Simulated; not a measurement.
# SiC (P6_3mc): B_C, q = +1, part 2 of 2

One charge state (+1) of a substitutional impurity in SiC (P6_3mc), run in a cell of 108 host atoms with 1 C taken out and 1 B put in.

Plane-wave PAW DFT, r2SCAN and HSE06; relaxation and single points of a defect supercell at fixed charge in a uniform background.

So far: Set-up; Relaxing the atoms, r2SCAN.

In doubt: a hybrid run on one k-point, which bears on gaps, levels and energies.

## Step 3: Relaxation, HSE06

Level of this step: plane-wave PAW DFT, HSE06; relaxation of all atoms of a supercell at fixed charge in a uniform background; PAW set soft_1.

A change of functional changes the forces, most of all where a carrier localises, so the structure is relaxed again under HSE06.

Contents of qp1.hrelax/input.yaml:

```yaml
crystal:
  checkpoint: "../qp1.relax.run"
  host: checkpoint
total_charge: 1
basis:
  ecutwfc: 420
  xc_grid: 2
hamiltonian:
  xc: hse06
  pseudopotentials: { kind: paw, paw: { folder: soft_1 } }
kpoints:
  mp_grid: { grid: [1, 1, 1], shift: [0.25, 0.25, 0.25] }
scf:
  occupations: { method: fixed }
  max_iter: 80
output:
  forces: true
  charged_corrections:
    epsilon: [7.09, 7.09, 7.35]
    static_epsilon: [10.43, 10.43, 10.95]
    defect_position: [0.555556, 0.444444, 0.541529]
relax:
  f_tol: 0.03
  max_steps: 40
  escape_saddle: false
checkpoint:
  write: "../qp1.hrelax.run"
  compress: false
  write_wavefunctions: true
  write_every: 100000
```

Started as:

```console
dft run input.yaml --threads 8 --pin off --max-ram 18841MiB --backend cpu --events-out ev --progress --plain --runs-dir out
```

Numbers of over 12 decimals in the logs are rounded to 6 here.

The program printed:

```text
[...]
Warning: kpoints.mp_grid.shift: disabling space-group detection — at a shift other than 0 and half a step a hybrid functional's run that is held to the crystal's symmetry can end above its lowest state, and by default nothing tells of it, so the full k-mesh [...]
crystal.checkpoint: the structure is that of <dir>, a `relax` run, at its step 17: its result, under r2scan at a charge of 1 e; 108 atoms read, 0 with a starting moment; this deck's functional is hse06; no density is read with it (checkpoint.read); [...]
exact exchange: scf.exx.singularity resolves to wigner_seitz, which cuts the screened interaction at the faces of the exchange supercell's Wigner-Seitz cell, so that each pair interacts once, at the shortest of its separations (the periodic images that this [...]
[...]
davidson cushion auto → on  (no smearing: the cushion is to keep the highest requested band from converging to the state above it; pin scf.eigensolver.cushion to override)
Crystal: 108 atoms, lattice volume = 1116.095 Å³
Basis set: ecut = 420 eV, 21747 PW (Γ), exchange–correlation on 128×128×216 points (8 copies of the dense FFT grid, shifted against one another)
Bands: 323, of which v1, the nominal top of the filled ones, is band 215 counted from 1 (214 counted from 0)
Symmetry: 1 space group operations
k-points: 1
[...]
SCF iter   1: F=—  HF=-47902.290141 eV  |F-HF|=—  |Δ(HF+E_count)|=         —  Δρ=1.37e-1  dr2=2.58e2  ethr=1.00e-1  ⟨swp⟩=6.0  Hψ=1282  notcnv=0
[...]
SCF iter  17: F=-47822.975524 eV  HF=-47822.975524 eV  |F-HF|=3.81e-8  |Δ(HF+E_count)|=   9.25e-9  Δρ=1.37e-6  dr2=4.69e-8  ethr=3.10e-11  ⟨swp⟩=6.0  Hψ=838  notcnv=0
SCF 1 converged in 17 iterations: F = -47822.975524 eV  dr2 = 4.69e-8
[...]
Exchange kernel: α = 0.2500, screened, ω = 0.2079 Å⁻¹, Wigner–Seitz truncation, v(0) = 889.3180 eV·Å³, q-mesh 1×1×1, nearest image of the exchange supercell L = 9.24 Å, pair-density grid 40×40×72, without the augmentation charges, whose exchange is taken in [...]
Frozen-core exchange: fock
[...]
SCF iter  13: F=-47857.040404 eV  HF=-47857.040419 eV  |F-HF|=1.43e-5  |Δ(HF+E_count)|=   1.54e-5  Δρ=2.21e-5  dr2=1.87e-5  ethr=7.41e-9  ⟨swp⟩=5.0  Hψ=1081  notcnv=0
SCF 2 stopped early in 13 iterations: F = -47857.040404 eV  dr2 = 1.87e-5
  Residual-converged pass: ⟨swp⟩=3.0  Hψ=818  notcnv=0  max |occ|·‖R‖ = 6.6e-6 eV (tolerance 6.7e-6 eV)  dr2=1.88e-5  dr2_onsite=8.93e-8  max |Δocc| = 0.0e0
hybrid outer 1: dexx = +1.623e-1 eV, tail = 7.60e-5 eV
SCF iter   1: F=—  HF=-47857.039537 eV  |F-HF|=—  |Δ(HF+E_count)|=         —  Δρ=2.23e-5  dr2=1.10e-5  ethr=8.84e-8  ⟨swp⟩=4.0  Hψ=734  notcnv=0
[...]
SCF iter   5: F=-47857.039539 eV  HF=-47857.039539 eV  |F-HF|=4.42e-8  |Δ(HF+E_count)|=   2.92e-7  Δρ=3.08e-6  dr2=8.19e-8  ethr=3.51e-10  ⟨swp⟩=4.0  Hψ=794  notcnv=0  defer=14
SCF 3 converged in 5 iterations: F = -47857.039539 eV  dr2 = 8.19e-8
[...]
hybrid outer 2: dexx = +4.045e-6 eV, tail = 1.69e-7 eV, Δε = 1.41e-3 eV (about 9.95e-5 eV left of the loop's levels), ΔF = 6.09e-3 eV/Å (tail 9.44e-4)
WARN: the filled states extend beyond the cell (their overlap across the Brillouin zone is 0.226, against 0 in a metal and nearly 1 for localised states). With one k-point a hybrid's gap, moments and forces can then be wrong. [...]
relax step   1: F+E_penalty+E_count = -47857.03953859 eV  Δ(F+E_penalty+E_count) = +0.000e0 eV  max|allowed force component| = 5.579e-1 eV/Å  Δτ_max = 0.0000 Å  (35 SCF iters, accepted)
[...]
relax step   2: F+E_penalty+E_count = -47857.06763085 eV  Δ(F+E_penalty+E_count) = -2.809e-2 eV  max|allowed force component| = 4.303e-1 eV/Å  Δτ_max = 0.0178 Å  (9 SCF iters, dr2 threshold 1.95e-5 eV, accepted)
relax step   3: F+E_penalty+E_count = -47857.09904836 eV  Δ(F+E_penalty+E_count) = -3.142e-2 eV  max|allowed force component| = 1.313e-1 eV/Å  Δτ_max = 0.0663 Å  (14 SCF iters, dr2 threshold 1.16e-5 eV, accepted)
relax step   4: F+E_penalty+E_count = -47857.10285130 eV  Δ(F+E_penalty+E_count) = -3.803e-3 eV  max|allowed force component| = 7.880e-2 eV/Å  Δτ_max = 0.0161 Å  (15 SCF iters, dr2 threshold 1.61e-6 eV, accepted)
relax step   5: F+E_penalty+E_count = -47857.10489860 eV  Δ(F+E_penalty+E_count) = -2.047e-3 eV  max|allowed force component| = 6.217e-2 eV/Å  Δτ_max = 0.0140 Å  (16 SCF iters, accepted)
relax step   6: F+E_penalty+E_count = -47857.10551582 eV  Δ(F+E_penalty+E_count) = -6.172e-4 eV  max|allowed force component| = 3.290e-2 eV/Å  Δτ_max = 0.0078 Å  (14 SCF iters, dr2 threshold 1.39e-6 eV, accepted)
[...]
relax step   7: F+E_penalty+E_count = -47857.10564748 eV  Δ(F+E_penalty+E_count) = -1.317e-4 eV  max|allowed force component| = 5.210e-3 eV/Å  Δτ_max = 0.0027 Å  (12 SCF iters, accepted)
hybrid SCF converged: 2 outer / 12 inner (+0 warm-up), last move |dexx| = 4.07e-9 eV, tail = 4.21e-8 eV
Stability not checked: this state was not tested for a lower state beside it, because the functional holds exact exchange (a hybrid, or Hartree-Fock), whose exchange loop this test does not read (fock_operator; see scf.lower_state_search)
Free energy (F): -47857.105647 eV
[...]
Internal energy: -47857.105647 eV  (E = F + TS)
E sigma→0 (E₀):  -47857.105647 eV
Fermi energy:    8.672384 eV
[...]
--- Forces (eV/Å), atoms counted from 1 ---
  atom   1  Si     0.00050004     0.00117988    -0.00024607
  atom   2  Si    -0.00059969    -0.00151292     0.00053730
  [... 44 atoms left out ...]
  atom  47  C      0.00127765    -0.00361296     0.00260530
  [... 3 atoms left out ...]
  atom  51  Si    -0.00117180     0.00069917    -0.00115480
  [... 1 atom left out ...]
  atom  53  Si    -0.00054252    -0.00521015    -0.00283640
  [... 3 atoms left out ...]
  atom  57  C     -0.00175297     0.00127182     0.00126431
  [... 1 atom left out ...]
  atom  59  B      0.00110818    -0.00023933     0.00295739
  [... 29 atoms left out ...]
  atom  89  Si    -0.00459079     0.00175840    -0.00007900
  [... 2 atoms left out ...]
  atom  92  C      0.00078207    -0.00033411    -0.00281235
  [... 2 atoms left out ...]
  atom  95  C      0.00358674     0.00104234     0.00277690
  [... 5 atoms left out ...]
  atom 101  Si     0.00272437     0.00295049    -0.00151421
  [... 5 atoms left out ...]
  atom 107  C      0.00115715    -0.00033113     0.00269224
  [... 1 atom left out ...]
  max |Σ_I F_I| component: 5.80e-5 eV/Å
[...]
--- Band table (eV) ---
[...]
guard bands above this table: 30 of the run's 323 bands. The solve was not asked for them (output.publish_guard_bands: true or output.eigenvalues: true publishes all)
--- Relaxed structure (7 steps of the walk, 7 accepted, 0 SCFs on fresh bases) ---
  F+E_penalty+E_count = -47857.10564748 eV   max|allowed force component| = 5.210e-3 eV/Å
  atoms:
    - { symbol: Si, position: [0.111748, 0.220710, 0.833498] }
    - { symbol: Si, position: [0.219779, 0.110267, 0.331099] }
    [... 44 atoms left out ...]
    - { symbol: C, position: [0.552460, 0.111374, 0.542917] }
    [... 3 atoms left out ...]
    - { symbol: Si, position: [0.559296, 0.440144, 0.673511] }
    [... 1 atom left out ...]
    - { symbol: Si, position: [0.322864, 0.323887, 0.495667] }
    [... 3 atoms left out ...]
    - { symbol: C, position: [0.444671, 0.554728, 0.709133] }
    [... 1 atom left out ...]
    - { symbol: B, position: [0.544350, 0.455287, 0.546232] }
    [... 29 atoms left out ...]
    - { symbol: Si, position: [0.675518, 0.323733, 0.496488] }
    [... 2 atoms left out ...]
    - { symbol: C, position: [0.665102, 0.334562, 0.374957] }
    [... 2 atoms left out ...]
    - { symbol: C, position: [0.888059, 0.447108, 0.542906] }
    [... 5 atoms left out ...]
    - { symbol: Si, position: [0.675512, 0.676717, 0.495731] }
    [... 5 atoms left out ...]
    - { symbol: C, position: [0.891800, 0.781079, 0.541650] }
    [... 1 atom left out ...]
```

Run time: 26 min. Hardware: 8 threads of Arm Neoverse V1, shared host; peak memory 3.5 GiB; 3.3 h of CPU time.

Relaxation path:

| step | energy less that of the first step (eV) | largest force component (eV/Å) |
| --- | --- | --- |
| 1 | 0.0000 | 0.5579 |
| 2 | -0.0281 | 0.4303 |
| 3 | -0.0595 | 0.1313 |
| 4 | -0.0633 | 0.0788 |
| 5 | -0.0654 | 0.0622 |
| 6 | -0.0660 | 0.0329 |
| 7 | -0.0661 | 0.0052 |

The atoms that moved most (Å):

| atom | dx | dy | dz | length |
| --- | --- | --- | --- | --- |
| Si89 | 0.062 | -0.032 | -0.043 | 0.082 |
| B59 | -0.060 | 0.033 | 0.039 | 0.079 |
| Si101 | 0.020 | 0.019 | -0.016 | 0.032 |
| Si51 | -0.014 | 0.006 | 0.025 | 0.030 |
| Si53 | -0.010 | -0.024 | -0.012 | 0.029 |
| C57 | -0.007 | 0.004 | 0.013 | 0.016 |
| C71 | 0.007 | -0.012 | 0.003 | 0.014 |
| Si49 | -0.010 | 0.007 | 0.007 | 0.014 |

The largest force component ends at 0.0052 eV/Å, within the tolerance of 0.03 eV/Å. The energy fell by 0.07 eV.

Neighbours of B59 at the end:

| atom | distance (Å) |
| --- | --- |
| Si101 | 1.938 |
| Si51 | 1.938 |
| Si53 | 1.939 |
| Si89 | 2.232 |
| C57 | 2.931 |
| C23 | 2.944 |
| C71 | 2.944 |
| C107 | 3.115 |
| C11 | 3.115 |
| C93 | 3.137 |
| C45 | 3.138 |
| C104 | 3.151 |
| C56 | 3.151 |

## Step 4: Single point

This run also reports how far each state near the gap is spread.

Contents of qp1.hybq/input.yaml:

```yaml
crystal:
  checkpoint: "../qp1.hrelax.run"
  host: checkpoint
total_charge: 1
basis:
  ecutwfc: 420
  xc_grid: 2
hamiltonian:
  xc: hse06
  pseudopotentials: { kind: paw, paw: { folder: soft_1 } }
kpoints:
  mp_grid: { grid: [1, 1, 1], shift: [0.25, 0.25, 0.25] }
scf:
  occupations: { method: fixed }
  max_iter: 80
output:
  forces: true
  charged_corrections:
    epsilon: [7.09, 7.09, 7.35]
    static_epsilon: [10.43, 10.43, 10.95]
    defect_position: [0.555556, 0.444444, 0.541529]
  eigenvalues: true
  eigenstates: { localisation: true }
  populations: true
checkpoint:
  read: "../qp1.hrelax.run"
  write: "../qp1.hybq.run"
  compress: false
  write_wavefunctions: false
  write_every: 100000
```

The program printed:

```text
[...]
Crystal: 108 atoms, lattice volume = 1116.095 Å³
Basis set: ecut = 420 eV, 21747 PW (Γ), exchange–correlation on 128×128×216 points (8 copies of the dense FFT grid, shifted against one another)
Bands: 323, of which v1, the nominal top of the filled ones, is band 215 counted from 1 (214 counted from 0)
Symmetry: 1 space group operations
k-points: 1
[...]
Stability of the state it starts from, as read at its close in the unpolarized treatment: not read, because the functional holds exact exchange (a hybrid, or Hartree-Fock), whose exchange loop this test does not read (fock_operator)
[...]
Frozen-core exchange: fock
[...]
SCF iter   2: F=-47857.105647 eV  HF=-47857.105648 eV  |F-HF|=5.88e-8  |Δ(HF+E_count)|=   5.14e-9  Δρ=8.18e-7  dr2=6.14e-8  ethr=6.17e-12  ⟨swp⟩=5.0  Hψ=1015  notcnv=0
SCF 1 converged in 2 iterations: F = -47857.105647 eV  dr2 = 6.14e-8
[...]
atom  92  C      0.00080456    -0.00034803    -0.00281486
  [... 2 atoms left out ...]
  atom  95  C      0.00360206     0.00107053     0.00280545
  [... 5 atoms left out ...]
  atom 101  Si     0.00271112     0.00296586    -0.00151177
[...]
max |Σ_I F_I| component: 2.20e-5 eV/Å
[...]
F Makov-Payne    = n/a  (the rows are of the electrons' constant alone; dft place-levels tells what screens the charge)
[...]
--- Band table (eV) ---
[...]
--- Löwdin populations: 108 sites ---
  site symbol       q [e]
     0     Si      2.9511
     1     Si      2.9484
[...]
46      C      4.9058
[...]
50     Si      3.0662
  [... 1 atom left out ...]
    52     Si      3.0618
[...]
56      C      4.8976
  [... 1 atom left out ...]
    58      B      3.7359
[...]
70      C      4.8931
[...]
88     Si      2.9671
  [... 2 atoms left out ...]
    91      C      4.9206
  [... 2 atoms left out ...]
    94      C      4.9043
  [... 5 atoms left out ...]
   100     Si      3.0627
  [... 7 atoms left out ...]
  spilling = 0.009870 (of n_electrons = 430.000000)
[key lines of the parts left out:]
Free energy (F): -47857.105647 eV
Fermi energy:    8.672374 eV
```

Elapsed: 2.8 min, on 8 threads; peak memory 3.8 GiB; 21 min of CPU time.

States next to the filling edge at the first k-point, on the run's own zero (eigenstates.tsv). The participation number counts the atoms that a state is spread over, of 108; bands count from 0.

| spin | band | energy (eV) | occupation | participation | largest share on | share |
| --- | --- | --- | --- | --- | --- | --- |
| both | 209 | 8.161 | 2.00 | 63.7 | C10 | 0.04 |
| both | 210 | 8.206 | 2.00 | 53.4 | B59 | 0.08 |
| both | 211 | 8.367 | 2.00 | 66.5 | C43 | 0.03 |
| both | 212 | 8.421 | 2.00 | 67.3 | C79 | 0.03 |
| both | 213 | 8.500 | 2.00 | 64.1 | B59 | 0.05 |
| both | 214 | 8.672 | 2.00 | 44.1 | B59 | 0.10 |
| both | 215 | 9.593 | 0.00 | 9.7 | B59 | 0.26 |
| both | 216 | 12.312 | 0.00 | 96.1 | Si75 | 0.02 |
| both | 217 | 12.332 | 0.00 | 101.0 | Si52 | 0.02 |
| both | 218 | 12.599 | 0.00 | 95.7 | Si64 | 0.02 |
| both | 219 | 12.642 | 0.00 | 97.4 | Si4 | 0.02 |

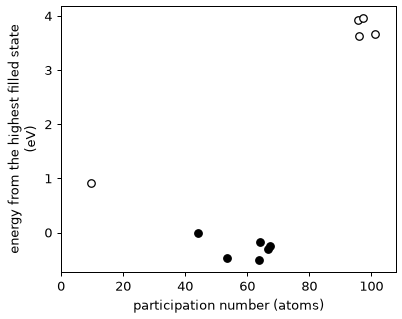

States next to the filling edge at the first k-point: energy against spread. Filled marks are occupied, open marks empty.

Under HSE06 at one point at (¼, ¼, ¼), the highest filled state is spread over 44 of 108 atoms, and the lowest empty one, 0.92 eV above it, is spread over 10 of 108 atoms.

Löwdin populations of the atoms near the centre, and their excess over far atoms of the same element, which can also hold differences between inequivalent host sites (the log counts sites from 0):

| atom | distance from the centre (Å) | electrons | excess |
| --- | --- | --- | --- |
| B59 | 0.19 | 3.736 | - |
| Si101 | 1.98 | 3.063 | 0.103 |
| Si53 | 1.99 | 3.062 | 0.102 |
| Si51 | 2.00 | 3.066 | 0.107 |
| Si89 | 2.04 | 2.967 | 0.008 |
| C95 | 3.06 | 4.904 | -0.046 |
| C47 | 3.06 | 4.906 | -0.044 |
| C92 | 3.07 | 4.921 | -0.029 |

## Step 5: Results

```yaml
charge: +1
total_moment: none, the run has no spin polarisation
energy_over_the_lowest_state_of_this_charge_uncorrected: 0.08 eV
energy_gained_in_the_first_finished_relaxation_of_this_state_as_set_up: 3.75 eV, from the randomly displaced start
largest_displacement_from_the_ideal_sites_hse06: 0.19 Å, counted against the far atoms
neighbours_of_b59_hse06: Si 1.94, Si 1.94, Si 1.94, Si 2.23, C 2.93, C 2.94, C 2.94 Å
move_of_b59_off_its_site: 0.19 Å
highest_filled_state_at_the_first_k_point: spread over 44 of 108 atoms
lowest_empty_state_at_the_first_k_point: 0.92 eV above it, spread over 10 of 108 atoms
```

In words: At charge +1 the cell relaxes by 3.75 eV from its start (a figure that depends in part on that start) in its first finished relaxation; after the last one (HSE06) atoms stand up to 0.19 Å from the ideal sites; at the first k-point the highest filled state is spread over 44 of 108 atoms and the lowest empty one lies 0.92 eV above it. Another run of this charge, with another spin or start, lies 0.08 eV lower under HSE06 at one point at (¼, ¼, ¼), a margin that sampling or further relaxation can turn. The energy fell by 3.754 eV from the randomly displaced start; against the sites as typed, B59 ends farthest off, by 0.11 Å, once the mean shift is taken out. Under HSE06, first to last step the energy falls by 0.066 eV; the largest move, 0.08 Å, is that of Si89. Limits: one k-point off the zone centre stands for the whole zone.

[Logs are printed without paths, hosts, clocks, repeated set-up lines and the standing remarks that a program may print on its own settings, such as how far it seeks lower states.]

[Hosts, paths, dates, database ids (printed as entryN), source tags and the programs' standing remarks are cut or masked in the printed files.]

[A defect's name tells the site on which it was built; relaxed atoms can leave that site.]

[For some hosts the program warned that the k-mesh of the response run may be too coarse for force constants and the static dielectric constant; such warnings are not shown here.]
